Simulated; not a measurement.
**CH₇Cl₂NSi: geometry relaxation (part 1 of 2)**

System: CH₇Cl₂NSi.
Method: RKS PBE0-D4/def2-SVP.

The input holds or restrains some coordinates. Forces given for the steps count only the free coordinates. Figures and captions count atoms from 1; the log counts them from 0 in places.

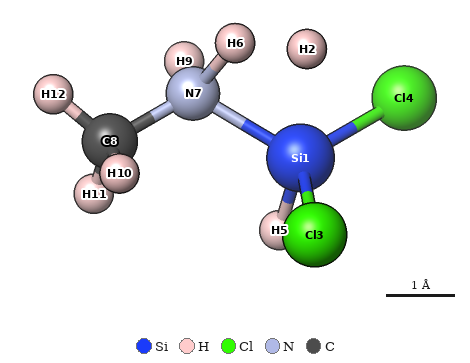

The input geometry (ball-and-stick view, seen at a tilt; atoms are numbered from 1 in the order of the input).

Input file
```yaml
crystal:
  periodic: [false, false, false]
  atoms:
    - {symbol: Si, position_ang: [-1.144700, 0.564700, -0.341200]}
    - {symbol: H, position_ang: [0.219200, 2.095100, -0.164300]}
    - {symbol: Cl, position_ang: [-0.832600, 0.722900, -2.329300]}
    - {symbol: Cl, position_ang: [-2.391100, 1.751600, 0.721200]}
    - {symbol: H, position_ang: [-1.944800, -0.678500, -0.330400]}
    - {symbol: H, position_ang: [0.736200, 1.218400, 0.385400]}
    - {symbol: N, position_ang: [0.337200, -0.018000, 0.609200]}
    - {symbol: C, position_ang: [1.079000, -1.152400, 0.076400]}
    - {symbol: H, position_ang: [0.123500, -0.195300, 1.585900]}
    - {symbol: H, position_ang: [1.329400, -0.934500, -0.959400]}
    - {symbol: H, position_ang: [0.490200, -2.070600, 0.105500]}
    - {symbol: H, position_ang: [1.998600, -1.303600, 0.641000]}
basis:
  gaussian: {orbitals: def2-SVP}
hamiltonian: {xc: pbe0, dispersion: d4}
relax: {f_tol: 0.04, max_steps: 150, escape_saddle: false, constraints: [{distance: [0, 6]}, {distance: [1, 5]}, {distance: [0, 1]}, {distance: [5, 6]}]}
```

Run on 8 threads of Arm Neoverse V2, 23 GiB of memory available, shared host.

Run as:
```bash
dft run in.yaml --threads 8 --pin off --events-out ev --progress --plain --max-ram 19148MiB
```

Output
```
Functional definition: PBE0
  name "PBE0"
  cite "Adamo & Barone, J. Chem. Phys. 110, 6158 (1999) doi:10.1063/1.478522"
  cite "Perdew, Burke & Ernzerhof, Phys. Rev. Lett. 77, 3865 (1996) doi:10.1103/PhysRevLett.77.3865"
  parent pbe
  parameter a = 0.25
  parameter kappa = 0.804
  parameter beta = 0.06672455060314922
  exchange = (1 - a)*pbe_x(kappa = kappa, mu = beta*pi^2/3) + a*exact_x
  correlation = pbe_c(beta = beta)
1230 factors; integrals over basis functions are off by at most 4.3e-4 eV
mean field evaluation 1: about -35533.5713 eV, gradient 4.2e1 eV
mean field evaluation 2: about -35530.0344 eV, gradient 5.8e1 eV
mean field evaluation 4: about -35537.5623 eV, gradient 2.3e0 eV
mean field evaluation 8: about -35537.5886 eV, gradient 9.5e-2 eV
mean field evaluation 16: about -35537.5886 eV, gradient 8.5e-6 eV
mean field -35537.58862697 eV, -1305.9822937984 hartree, gradient 8.5e-6 eV, S^2 0.000000; 0 other end points of the search recorded, 0 dependent functions left out
the calculation of the forces begins
reference -35537.58865417 eV, -1305.9822947979 hartree; 34, 34 occupied and 83, 83 virtual orbitals, 1230 factors
relax step   1: F+E_penalty+E_count = -35537.88204249 eV  Δ(F+E_penalty+E_count) = +0.000e0 eV  max|allowed force component| = 9.347e-1 eV/Å  Δτ_max = 0.0000 Å  (27 SCF iters, accepted)
  distance Si 0 - N 6 held at 1.854407 Å   reaction = +2.5905e-1 eV/Å
  distance H 1 - H 5 held at 1.156746 Å   reaction = +9.4591e-1 eV/Å
  distance Si 0 - H 1 held at 2.057581 Å   reaction = +2.4488e-1 eV/Å
  distance H 5 - N 6 held at 1.318322 Å   reaction = +4.0755e-1 eV/Å
these checks for a lower state are left out or cut short: starts, cluster_reference, orbital_swaps, neighbouring_geometries, increment
1230 factors; integrals over basis functions are off by at most 4.6e-4 eV
mean field -35537.67960603 eV, -1305.9856372172 hartree, gradient 9.6e-6 eV, S^2 0.000000; 0 other end points of the search recorded, 0 dependent functions left out
[... from here on the field's lines of each further geometry are left out, up to the last ...]
relax step   2: F+E_penalty+E_count = -35537.96622478 eV  Δ(F+E_penalty+E_count) = -8.418e-2 eV  max|allowed force component| = 4.636e-1 eV/Å  Δτ_max = 0.2079 Å  (29 SCF iters, accepted)
relax step   3: F+E_penalty+E_count = -35538.01267121 eV  Δ(F+E_penalty+E_count) = -4.645e-2 eV  max|allowed force component| = 1.472e-1 eV/Å  Δτ_max = 0.0734 Å  (25 SCF iters, accepted)
relax step   4: F+E_penalty+E_count = -35538.01601317 eV  Δ(F+E_penalty+E_count) = -3.342e-3 eV  max|allowed force component| = 7.740e-2 eV/Å  Δτ_max = 0.0176 Å  (26 SCF iters, accepted)
relax step   5: F+E_penalty+E_count = -35538.01573620 eV  Δ(F+E_penalty+E_count) = +2.770e-4 eV  max|allowed force component| = 9.401e-2 eV/Å  Δτ_max = 0.0305 Å  (26 SCF iters, rejected (line search))
relax step   6: F+E_penalty+E_count = -35538.01746342 eV  Δ(F+E_penalty+E_count) = -1.450e-3 eV  max|allowed force component| = 4.749e-2 eV/Å  Δτ_max = 0.0149 Å  (24 SCF iters, accepted)
relax step   7: F+E_penalty+E_count = -35538.02124331 eV  Δ(F+E_penalty+E_count) = -3.780e-3 eV  max|allowed force component| = 6.248e-2 eV/Å  Δτ_max = 0.0865 Å  (26 SCF iters, accepted)
relax step   8: F+E_penalty+E_count = -35538.02287911 eV  Δ(F+E_penalty+E_count) = -1.636e-3 eV  max|allowed force component| = 7.690e-2 eV/Å  Δτ_max = 0.0737 Å  (26 SCF iters, accepted)
relax step   9: F+E_penalty+E_count = -35538.02421925 eV  Δ(F+E_penalty+E_count) = -1.340e-3 eV  max|allowed force component| = 6.817e-2 eV/Å  Δτ_max = 0.0125 Å  (24 SCF iters, accepted)
relax step  10: F+E_penalty+E_count = -35538.02501427 eV  Δ(F+E_penalty+E_count) = -7.950e-4 eV  max|allowed force component| = 5.987e-2 eV/Å  Δτ_max = 0.0257 Å  (25 SCF iters, accepted)
relax step  11: F+E_penalty+E_count = -35538.02494046 eV  Δ(F+E_penalty+E_count) = +7.382e-5 eV  max|allowed force component| = 4.729e-2 eV/Å  Δτ_max = 0.0234 Å  (26 SCF iters, rejected (line search))
the calculation of the forces begins
reference -35537.73832046 eV, -1305.9877949326 hartree; 34, 34 occupied and 83, 83 virtual orbitals, 1230 factors
relax step  12: F+E_penalty+E_count = -35538.02519016 eV  Δ(F+E_penalty+E_count) = -1.759e-4 eV  max|allowed force component| = 1.752e-2 eV/Å  Δτ_max = 0.0114 Å  (23 SCF iters, accepted)
```

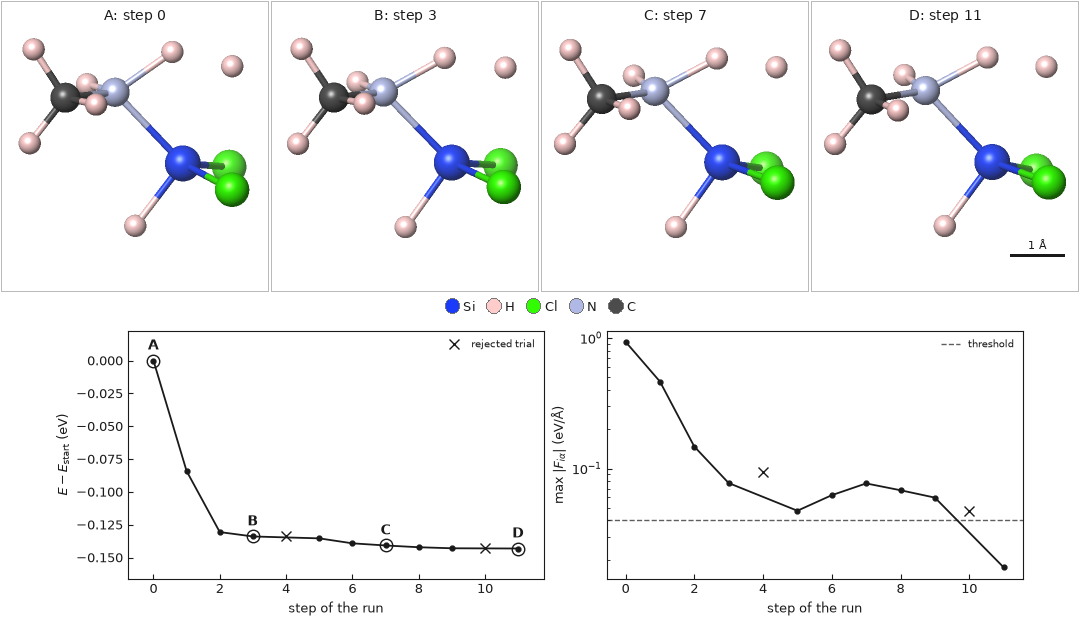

Frames of the restrained relaxation (ball-and-stick view, seen at a tilt) above the curves, on which the letters mark them (the first geometry is step 0 here and step 1 in the log).

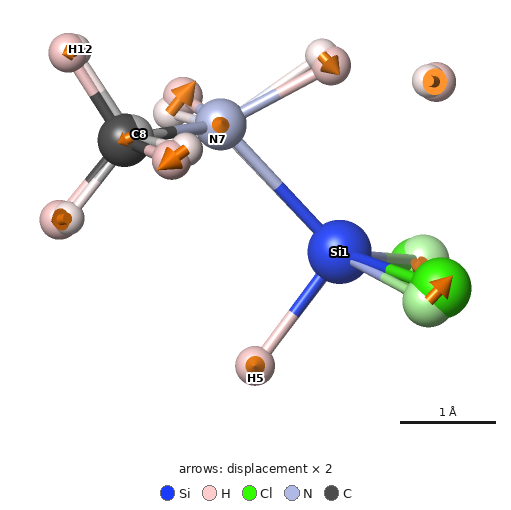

Start (faint) and end (solid) with the displacements as orange arrows, magnified 2 times (ball-and-stick view, seen at a tilt). The two geometries are laid on each other by the best rigid fit. After 11 geometry steps the energy has fallen by 0.143 eV. Largest force component: 0.93 eV/Å at the start, 0.018 eV/Å at the end. The line search rejected the trial steps at points 4, 10 (counted from 0) and went back. The atom that moves furthest after the best rigid fit is H9 (0.22 Å). Largest moves by element: H 0.22 Å, Cl 0.19 Å, N 0.09 Å, C 0.08 Å, Si 0.03 Å. Among the contacts that change: Si1–Cl3 2.019 → 2.067 Å, Si1–H5 1.478 → 1.494 Å, C8–H10 1.088 → 1.100 Å, N7–H9 1.015 → 1.023 Å. Among the angles that change: H6–N7–H9 113.0° → 104.1°, H6–N7–C8 120.9° → 129.6°, Si1–N7–H6 82.0° → 75.6°. (Atoms are counted from 1 in the order of the input.)

```
  distance Si 0 - N 6 held at 1.854407 Å   reaction = +1.1638e-1 eV/Å
  distance H 1 - H 5 held at 1.156746 Å   reaction = +1.1568e0 eV/Å
  distance Si 0 - H 1 held at 2.057581 Å   reaction = +3.5957e-1 eV/Å
  distance H 5 - N 6 held at 1.318322 Å   reaction = +1.8557e-1 eV/Å
1230 factors; integrals over basis functions are off by at most 4.7e-4 eV
mean field -35537.73829302 eV, -1305.9877939242 hartree, gradient 2.3e-5 eV, S^2 0.000000; 1 other end points of the search recorded, 0 dependent functions left out
the calculation of the forces begins
reference -35537.73832046 eV, -1305.9877949326 hartree; 34, 34 occupied and 83, 83 virtual orbitals, 1230 factors
Total energy: -35538.02521760 eV, -1305.9983382082 hartree
Atom 0 at    -1.122388     0.566174    -0.322694 Å, force     0.301477     0.245733     0.104388 eV/Å
Atom 1 at     0.094780     2.204140    -0.059612 Å, force     0.347568    -1.252812     0.260912 eV/Å
Atom 2 at    -0.753331     0.892022    -2.330120 Å, force     0.007070     0.005119     0.003404 eV/Å
Atom 3 at    -2.472533     1.693494     0.766878 Å, force    -0.001894     0.003458     0.003648 eV/Å
Atom 4 at    -1.887141    -0.714028    -0.412694 Å, force     0.012470     0.004485     0.003464 eV/Å
Atom 5 at     0.655055     1.244108     0.260530 Å, force    -0.604242     0.781451    -0.261353 eV/Å
Atom 6 at     0.404345    -0.016464     0.553918 Å, force    -0.065154     0.207305    -0.098970 eV/Å
Atom 7 at     1.071560    -1.229553     0.093630 Å, force    -0.009965    -0.011514    -0.008787 eV/Å
Atom 8 at     0.251228    -0.011485     1.565768 Å, force     0.004663     0.007870    -0.015961 eV/Å
Atom 9 at     1.301953    -1.126512    -0.976554 Å, force    -0.002445    -0.001478     0.009272 eV/Å
Atom 10 at     0.440927    -2.125125     0.224005 Å, force     0.009396     0.009595    -0.000064 eV/Å
Atom 11 at     2.015646    -1.376972     0.636945 Å, force     0.001055     0.000789     0.000048 eV/Å
Dipole moment:     0.483862    -0.677765     0.418722 e Å
```

Trajectory as extended XYZ (Å, eV, eV/Å), 12 frames, from step=1 to step=12
```
12
Properties=species:S:1:pos:R:3:forces:R:3 step=1 energy=-35537.88204
Si   -1.1447    0.5647   -0.3412    0.8839  -0.1015   0.7190
H     0.2192    2.0951   -0.1643    0.2576  -0.5627   0.3238
Cl   -0.8326    0.7229   -2.3293    0.2062   0.2096  -0.9347
Cl   -2.3911    1.7516    0.7212   -0.4801   0.6260   0.4057
H    -1.9448   -0.6785   -0.3304   -0.1232  -0.3076   0.0180
H     0.7362    1.2184    0.3854   -1.1921   0.1821  -0.6598
N     0.3372   -0.0180    0.6092    0.5283   0.0016   0.0522
C     1.0790   -1.1524    0.0764   -0.1460   0.2216  -0.0248
H     0.1235   -0.1953    1.5859   -0.2415   0.1620   0.3891
H     1.3294   -0.9345   -0.9594    0.1982  -0.0376  -0.4051
H     0.4902   -2.0706    0.1055   -0.1847  -0.3460  -0.0320
H     1.9986   -1.3036    0.6410    0.2934  -0.0475   0.1486
12
Properties=species:S:1:pos:R:3:forces:R:3 step=2 energy=-35537.96622
Si   -1.1298    0.5661   -0.3132    0.1902   0.1885   0.0496
H     0.1553    2.1690   -0.1989    0.1782  -1.5505   0.5781
Cl   -0.7741    0.8097   -2.3390   -0.0753  -0.1236   0.0279
Cl   -2.3650    1.8448    0.7481   -0.0390  -0.1558  -0.0245
H    -1.9299   -0.6935   -0.3107   -0.1860   0.0814  -0.1199
H     0.5525    1.1988    0.2900    0.0879   1.1873  -0.2704
N     0.3421   -0.0586    0.6259   -0.0348  -0.1564  -0.0439
C     1.1014   -1.1912    0.0827   -0.1469   0.3398   0.0214
H     0.1272   -0.2108    1.6183   -0.0071   0.2571  -0.1611
H     1.3568   -0.9790   -0.9623    0.0444   0.0023  -0.0933
H     0.5309   -2.1308    0.1124   -0.0879  -0.0625   0.0002
H     2.0326   -1.3246    0.6467    0.0763  -0.0078   0.0358
```
